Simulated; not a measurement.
**SiN2H4O: geometry relaxation**

- system: SiN2H4O
- method: RKS PBE0-D4/def2-TZVP

Figures and captions count atoms from 1; the log counts them from 0 in places.

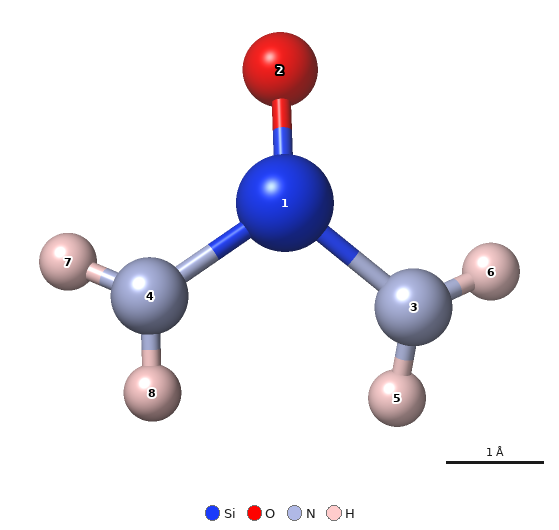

Fig. 1: The input geometry (ball-and-stick view, seen on its broad side; atoms are numbered from 1 in the order of the input). Bond lengths as drawn: H–N 1.01 Å, N–Si 1.72 to 1.73 Å and O–Si 1.53 Å.

### Input
```yaml
crystal:
  periodic: [false, false, false]
  atoms:
    - {symbol: Si, position_ang: [-0.464947, -0.388405, 0.217306]}
    - {symbol: O, position_ang: [-1.185193, -0.851064, 1.487127]}
    - {symbol: N, position_ang: [-1.164990, 0.667895, -0.956456]}
    - {symbol: N, position_ang: [0.658853, -1.388587, -0.619156]}
    - {symbol: H, position_ang: [-1.167827, 0.385277, -1.924131]}
    - {symbol: H, position_ang: [-2.071209, 1.040383, -0.713944]}
    - {symbol: H, position_ang: [0.750049, -2.332278, -0.277120]}
    - {symbol: H, position_ang: [0.751031, -1.362815, -1.621491]}
basis:
  gaussian: {orbitals: def2-TZVP}
hamiltonian: {xc: pbe0, dispersion: d4}
relax: {f_tol: 0.005, max_steps: 200}
```

Command:
```bash
dft run in.yaml --threads 8 --pin off --events-out ev --progress --plain --max-ram 19148MiB
```

### What the program printed
```
Functional definition: PBE0
  name "PBE0"
  cite "Adamo & Barone, J. Chem. Phys. 110, 6158 (1999) doi:10.1063/1.478522"
  cite "Perdew, Burke & Ernzerhof, Phys. Rev. Lett. 77, 3865 (1996) doi:10.1103/PhysRevLett.77.3865"
  parent pbe
  parameter a = 0.25
  parameter kappa = 0.804
  parameter beta = 0.06672455060314922
  exchange = (1 - a)*pbe_x(kappa = kappa, mu = beta*pi^2/3) + a*exact_x
  correlation = pbe_c(beta = beta)
905 factors; their error is unknown
mean field evaluation 1: about -12949.5922 eV, gradient 9.4e1 eV
mean field evaluation 2: about -12913.5098 eV, gradient 1.6e2 eV
mean field evaluation 4: about -12965.0805 eV, gradient 6.9e0 eV
mean field evaluation 8: about -12965.1784 eV, gradient 1.1e-1 eV
mean field evaluation 16: about -12965.2187 eV, gradient 2.5e-4 eV
mean field -12965.21871320 eV, -476.4629995692 hartree, gradient 7.2e-5 eV, S^2 0.000000; 0 other end points of the search recorded, 0 dependent functions left out
the calculation of the forces begins
reference -12965.21874022 eV, -476.4630005623 hartree; 20, 20 occupied and 134, 134 virtual orbitals, 905 factors
relax step   1: F+E_penalty+E_count = -12965.34461557 eV  Δ(F+E_penalty+E_count) = +0.000e0 eV  max|allowed force component| = 1.652e0 eV/Å  Δτ_max = 0.0000 Å  (29 SCF iters, accepted)
these checks for a lower state are left out or cut short: starts, cluster_reference, orbital_swaps, neighbouring_geometries, increment
905 factors; their error is unknown
mean field -12965.55996253 eV, -476.4755402507 hartree, gradient 1.6e-5 eV, S^2 0.000000; 0 other end points of the search recorded, 0 dependent functions left out
the calculation of the forces begins
reference -12965.55998950 eV, -476.4755412419 hartree; 20, 20 occupied and 134, 134 virtual orbitals, 905 factors
relax step   2: F+E_penalty+E_count = -12965.68510489 eV  Δ(F+E_penalty+E_count) = -3.405e-1 eV  max|allowed force component| = 1.410e0 eV/Å  Δτ_max = 0.1914 Å  (38 SCF iters, accepted)
these checks for a lower state are left out or cut short: starts, cluster_reference, orbital_swaps, neighbouring_geometries, increment
905 factors; their error is unknown
mean field evaluation 32: about -12965.7242 eV, gradient 3.3e-3 eV
mean field -12965.72416015 eV, -476.4815744022 hartree, gradient 1.1e-5 eV, S^2 0.000000; 0 other end points of the search recorded, 0 dependent functions left out
the calculation of the forces begins
reference -12965.72418696 eV, -476.4815753872 hartree; 20, 20 occupied and 134, 134 virtual orbitals, 905 factors
relax step   3: F+E_penalty+E_count = -12965.84996625 eV  Δ(F+E_penalty+E_count) = -1.649e-1 eV  max|allowed force component| = 3.198e-1 eV/Å  Δτ_max = 0.1937 Å  (36 SCF iters, accepted)
these checks for a lower state are left out or cut short: starts, cluster_reference, orbital_swaps, neighbouring_geometries, increment
905 factors; their error is unknown
mean field -12965.72676661 eV, -476.4816701875 hartree, gradient 1.2e-5 eV, S^2 0.000000; 0 other end points of the search recorded, 0 dependent functions left out
the calculation of the forces begins
reference -12965.72679324 eV, -476.4816711663 hartree; 20, 20 occupied and 134, 134 virtual orbitals, 905 factors
relax step   4: F+E_penalty+E_count = -12965.85282263 eV  Δ(F+E_penalty+E_count) = -2.856e-3 eV  max|allowed force component| = 3.561e-1 eV/Å  Δτ_max = 0.0722 Å  (32 SCF iters, accepted)
these checks for a lower state are left out or cut short: starts, cluster_reference, orbital_swaps, neighbouring_geometries, increment
905 factors; their error is unknown
mean field -12965.73237816 eV, -476.4818764082 hartree, gradient 1.0e-5 eV, S^2 0.000000; 0 other end points of the search recorded, 0 dependent functions left out
the calculation of the forces begins
reference -12965.73240479 eV, -476.4818773870 hartree; 20, 20 occupied and 134, 134 virtual orbitals, 905 factors
relax step   5: F+E_penalty+E_count = -12965.85854503 eV  Δ(F+E_penalty+E_count) = -5.722e-3 eV  max|allowed force component| = 8.564e-2 eV/Å  Δτ_max = 0.0455 Å  (32 SCF iters, accepted)
these checks for a lower state are left out or cut short: starts, cluster_reference, orbital_swaps, neighbouring_geometries, increment
905 factors; their error is unknown
mean field -12965.73295186 eV, -476.4818974915 hartree, gradient 1.0e-5 eV, S^2 0.000000; 0 other end points of the search recorded, 0 dependent functions left out
the calculation of the forces begins
reference -12965.73297847 eV, -476.4818984694 hartree; 20, 20 occupied and 134, 134 virtual orbitals, 905 factors
relax step   6: F+E_penalty+E_count = -12965.85917997 eV  Δ(F+E_penalty+E_count) = -6.349e-4 eV  max|allowed force component| = 7.240e-2 eV/Å  Δτ_max = 0.0102 Å  (33 SCF iters, accepted)
these checks for a lower state are left out or cut short: starts, cluster_reference, orbital_swaps, neighbouring_geometries, increment
905 factors; their error is unknown
mean field -12965.73281699 eV, -476.4818925351 hartree, gradient 1.0e-5 eV, S^2 0.000000; 0 other end points of the search recorded, 0 dependent functions left out
the calculation of the forces begins
reference -12965.73284360 eV, -476.4818935128 hartree; 20, 20 occupied and 134, 134 virtual orbitals, 905 factors
relax step   7: F+E_penalty+E_count = -12965.85910334 eV  Δ(F+E_penalty+E_count) = +7.664e-5 eV  max|allowed force component| = 7.838e-2 eV/Å  Δτ_max = 0.0090 Å  (33 SCF iters, rejected (line search))
these checks for a lower state are left out or cut short: starts, cluster_reference, orbital_swaps, neighbouring_geometries, increment
905 factors; their error is unknown
mean field evaluation 64: about -12965.6864 eV, gradient 2.2e-4 eV
mean field -12965.73300604 eV, -476.4818994825 hartree, gradient 1.0e-5 eV, S^2 0.000000; 0 other end points of the search recorded, 0 dependent functions left out
the calculation of the forces begins
reference -12965.73303265 eV, -476.4819004603 hartree; 20, 20 occupied and 134, 134 virtual orbitals, 905 factors
relax step   8: F+E_penalty+E_count = -12965.85926695 eV  Δ(F+E_penalty+E_count) = -8.698e-5 eV  max|allowed force component| = 5.508e-3 eV/Å  Δτ_max = 0.0044 Å  (34 SCF iters, accepted)
these checks for a lower state are left out or cut short: starts, cluster_reference, orbital_swaps, neighbouring_geometries, increment
905 factors; their error is unknown
mean field -12965.73301024 eV, -476.4818996370 hartree, gradient 1.0e-5 eV, S^2 0.000000; 0 other end points of the search recorded, 0 dependent functions left out
the calculation of the forces begins
reference -12965.73303685 eV, -476.4819006147 hartree; 20, 20 occupied and 134, 134 virtual orbitals, 905 factors
relax step   9: F+E_penalty+E_count = -12965.85927129 eV  Δ(F+E_penalty+E_count) = -4.336e-6 eV  max|allowed force component| = 5.937e-4 eV/Å  Δτ_max = 0.0024 Å  (34 SCF iters, accepted)
```

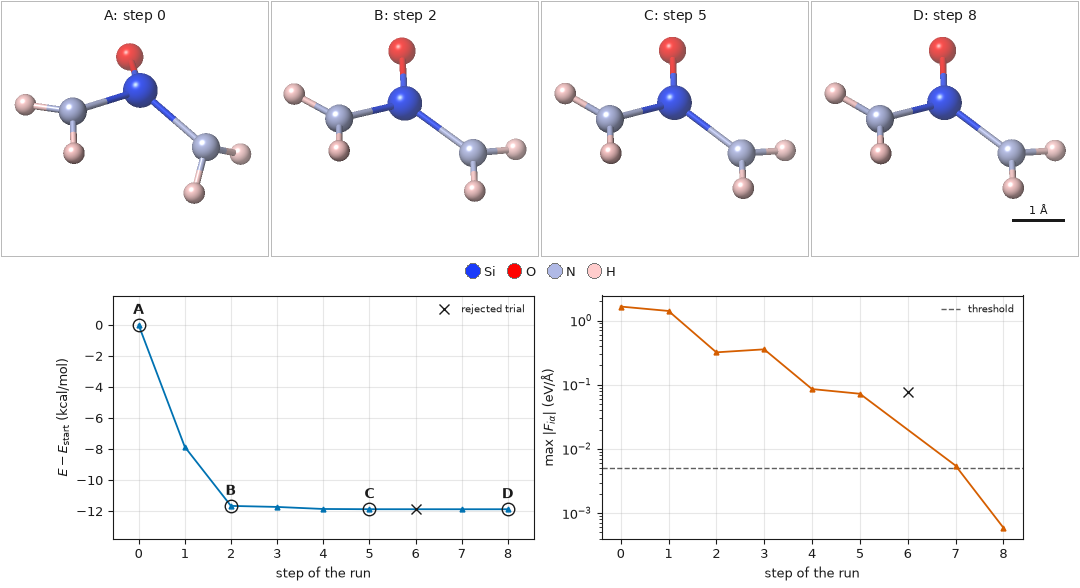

Fig. 2: Frames of the relaxation (ball-and-stick view, seen at a tilt) above the curves, on which the letters mark them (the first geometry is step 0 here and step 1 in the log).

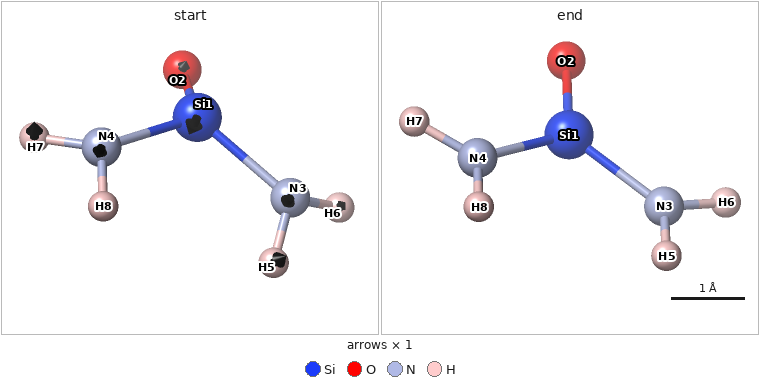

Fig. 3: Before (left) and after (right) the relaxation, at one scale (ball-and-stick view, seen at a tilt). The black arrows give the displacements, at true length. The atom that moves furthest after the best rigid fit is Si1 (0.32 Å). By element the largest moves are Si 0.32 Å, H 0.28 Å, N 0.22 Å, O 0.15 Å. Among the contacts that change: Si1–N3 1.727 → 1.678 Å, Si1–N4 1.721 → 1.678 Å, Si1–O2 1.531 → 1.516 Å. Among the angles that change: Si1–N3–H5 118.8° → 125.9°, Si1–N3–H6 115.2° → 120.4°, Si1–N4–H7 116.0° → 120.4°. Over 8 geometry steps the energy falls by 11.9 kcal/mol. Largest force component: 1.7 eV/Å at the start, 0.00059 eV/Å at the end. The line search rejected the trial step at point 6 (counted from 0) and went back. (Atoms are counted from 1 in the order of the input.)

```
905 factors; their error is unknown
mean field -12965.73301024 eV, -476.4818996370 hartree, gradient 4.8e-5 eV, S^2 0.000000; 1 other end points of the search recorded, 0 dependent functions left out
the calculation of the forces begins
reference -12965.73303685 eV, -476.4819006147 hartree; 20, 20 occupied and 134, 134 virtual orbitals, 905 factors
Total energy: -12965.85929789 eV, -476.4865406225 hartree
Atom 0 at    -0.675743    -0.599818     0.104974 Å, force     0.000295     0.000077    -0.000506 eV/Å
Atom 1 at    -1.093006    -0.756866     1.553510 Å, force    -0.000249    -0.000064     0.000594 eV/Å
Atom 2 at    -1.316445     0.513973    -0.974209 Å, force    -0.000087     0.000087    -0.000126 eV/Å
Atom 3 at     0.499357    -1.512468    -0.670825 Å, force     0.000051    -0.000149    -0.000012 eV/Å
Atom 4 at    -1.047245     0.624036    -1.935679 Å, force     0.000106     0.000128     0.000264 eV/Å
Atom 5 at    -2.037940     1.150109    -0.681323 Å, force     0.000102    -0.000248    -0.000124 eV/Å
Atom 6 at     0.993572    -2.234176    -0.174943 Å, force    -0.000034     0.000353    -0.000153 eV/Å
Atom 7 at     0.783216    -1.414385    -1.629370 Å, force    -0.000183    -0.000183     0.000063 eV/Å
Dipole moment:     0.322078     0.121210    -1.118201 e Å
```

### Trajectory as extended XYZ (Å, eV, eV/Å), 9 frames, from step=1 to step=9
```
8
Properties=species:S:1:pos:R:3:forces:R:3 step=1 energy=-12965.34462
Si   -0.4649   -0.3884    0.2173   -1.4758  -1.6515  -1.5977
O    -1.1852   -0.8511    1.4871    0.8837   0.8232  -0.0490
N    -1.1650    0.6679   -0.9565    0.3443  -0.2500   0.7820
N     0.6589   -1.3886   -0.6192   -0.3959   0.5722   0.4953
H    -1.1678    0.3853   -1.9241    0.2716   0.0548   0.0011
H    -2.0712    1.0404   -0.7139    0.1075   0.1509   0.1440
H     0.7500   -2.3323   -0.2771    0.1518   0.0764   0.1948
H     0.7510   -1.3628   -1.6215    0.1128   0.2240   0.0295
8
Properties=species:S:1:pos:R:3:forces:R:3 step=2 energy=-12965.68511
Si   -0.5853   -0.5092    0.1303   -0.7028  -0.5841   0.7171
O    -1.1511   -0.8110    1.5378    0.7678   0.5176  -1.4101
N    -1.1859    0.6720   -0.9581    0.1246  -0.6410   0.3870
N     0.6595   -1.4097   -0.6191   -0.6727   0.2425   0.1957
H    -1.1886    0.4420   -1.9409    0.1239   0.1584  -0.0243
H    -2.0607    1.1047   -0.6951    0.1298   0.0659   0.0588
H     0.8263   -2.3337   -0.2453    0.1157   0.1576   0.0569
H     0.7915   -1.3847   -1.6176    0.1136   0.0830   0.0190
8
Properties=species:S:1:pos:R:3:forces:R:3 step=3 energy=-12965.84997
Si   -0.6628   -0.5876    0.0826   -0.0433  -0.0823   0.2331
O    -1.0777   -0.7607    1.5366    0.0642   0.0719  -0.3198
N    -1.3156    0.5467   -0.9768    0.0461  -0.1044   0.0708
N     0.5199   -1.5199   -0.6702   -0.1068   0.0662   0.0221
H    -1.1241    0.6235   -1.9617   -0.0057   0.0021   0.0871
H    -2.0455    1.1627   -0.6517    0.1118  -0.0731  -0.0692
H     0.9489   -2.2744   -0.1560   -0.0293   0.1222  -0.0823
H     0.8626   -1.4199   -1.6105   -0.0371  -0.0026   0.0582
8
Properties=species:S:1:pos:R:3:forces:R:3 step=4 energy=-12965.85282
Si   -0.6770   -0.6003    0.0980    0.0018  -0.0260  -0.0210
O    -1.1087   -0.7791    1.5411    0.0395   0.0467  -0.0547
N    -1.3120    0.5364   -0.9696    0.3045  -0.3180  -0.1154
N     0.5126   -1.5146   -0.6660   -0.2737   0.3561  -0.2200
H    -1.0959    0.5953   -1.9517   -0.0204   0.0394   0.1246
H    -2.0124    1.1845   -0.6670   -0.1601   0.1073   0.0543
H     1.0029   -2.2273   -0.1652    0.1118  -0.2086   0.1406
H     0.7964   -1.4245   -1.6274   -0.0032   0.0031   0.0916
8
Properties=species:S:1:pos:R:3:forces:R:3 step=5 energy=-12965.85854
Si   -0.6763   -0.6003    0.1055    0.0037   0.0046  -0.0265
O    -1.0952   -0.7585    1.5537    0.0074   0.0029  -0.0131
N    -1.3164    0.5168   -0.9723    0.0123   0.0187  -0.0856
N     0.4994   -1.5147   -0.6696    0.0396  -0.0052  -0.0845
H    -1.0611    0.6220   -1.9398    0.0147  -0.0367   0.0718
H    -2.0343    1.1584   -0.6817    0.0027  -0.0239   0.0392
H     0.9954   -2.2380   -0.1772   -0.0288   0.0127   0.0343
H     0.7943   -1.4153   -1.6265   -0.0515   0.0269   0.0643
8
Properties=species:S:1:pos:R:3:forces:R:3 step=6 energy=-12965.85918
Si   -0.6756   -0.5996    0.1058    0.0220   0.0064  -0.0724
O    -1.0920   -0.7560    1.5544   -0.0047  -0.0017   0.0102
N    -1.3163    0.5150   -0.9747    0.0096  -0.0245   0.0357
N     0.4989   -1.5139   -0.6717   -0.0292   0.0205   0.0283
H    -1.0512    0.6231   -1.9375    0.0048  -0.0049  -0.0013
H    -2.0377    1.1506   -0.6807   -0.0026   0.0045   0.0004
H     0.9905   -2.2370   -0.1756    0.0053  -0.0036   0.0026
H     0.7892   -1.4117   -1.6278   -0.0053   0.0032  -0.0035
8
Properties=species:S:1:pos:R:3:forces:R:3 step=7 energy=-12965.85910 accepted=F
Si   -0.6757   -0.6003    0.1020   -0.0226  -0.0073   0.0784
O    -1.0948   -0.7589    1.5499    0.0016   0.0017   0.0056
N    -1.3160    0.5156   -0.9731    0.0015   0.0130  -0.0443
N     0.5001   -1.5128   -0.6699    0.0197  -0.0056  -0.0403
H    -1.0509    0.6222   -1.9362   -0.0019   0.0086  -0.0018
H    -2.0355    1.1533   -0.6789   -0.0031  -0.0033   0.0016
H     0.9965   -2.2318   -0.1724   -0.0033  -0.0036   0.0017
H     0.7820   -1.4170   -1.6293    0.0081  -0.0036  -0.0008
8
Properties=species:S:1:pos:R:3:forces:R:3 step=8 energy=-12965.85927
Si   -0.6754   -0.5995    0.1049   -0.0014  -0.0013  -0.0028
O    -1.0930   -0.7566    1.5533   -0.0002  -0.0001   0.0036
N    -1.3159    0.5145   -0.9740    0.0000   0.0013  -0.0034
N     0.4990   -1.5129   -0.6710    0.0018   0.0018  -0.0055
H    -1.0490    0.6230   -1.9364   -0.0003  -0.0002   0.0036
H    -2.0376    1.1502   -0.6808    0.0005   0.0004  -0.0007
H     0.9924   -2.2351   -0.1751    0.0015  -0.0008   0.0003
H     0.7851   -1.4131   -1.6288   -0.0020  -0.0010   0.0049
8
Properties=species:S:1:pos:R:3:forces:R:3 step=9 energy=-12965.85927
Si   -0.6757   -0.5998    0.1050    0.0003   0.0001  -0.0005
O    -1.0930   -0.7569    1.5535   -0.0002  -0.0001   0.0006
N    -1.3164    0.5140   -0.9742   -0.0001   0.0001  -0.0001
N     0.4994   -1.5125   -0.6708    0.0001  -0.0001   0.0000
H    -1.0472    0.6240   -1.9357    0.0001   0.0001   0.0003
H    -2.0379    1.1501   -0.6813    0.0001  -0.0002  -0.0001
H     0.9936   -2.2342   -0.1749    0.0000   0.0004  -0.0002
H     0.7832   -1.4144   -1.6294   -0.0002  -0.0002   0.0001
```

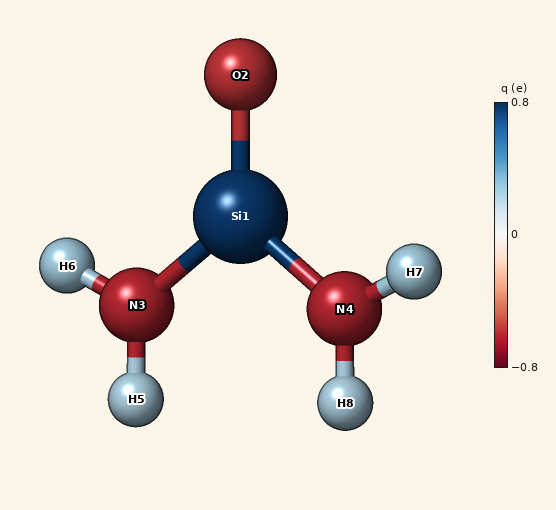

Fig. 4: Mulliken charges, as the colour of each atom (ball-and-stick view, seen at an oblique angle; atoms are numbered from 1 in the order of the input; Mulliken charges depend strongly on the basis). By element: Si +0.76, O −0.57, N −0.60 and H +0.24 to +0.27 e.

### Summary

```tsv
quantity	value
outcome	converged
total energy	−12965.8593 eV
mean-field energy	−12965.7330 eV
dispersion energy	−0.1263 eV
SCF solution under orbital rotations	stable
largest force (length of the vector) at the end	0.001 eV/Å
dipole moment	5.62 D
hardware	8 threads of Arm Neoverse V2, 23 GiB of memory available, shared host
wall time	7.5 s (CPU time 48 s)
peak memory	0.51 GiB
```
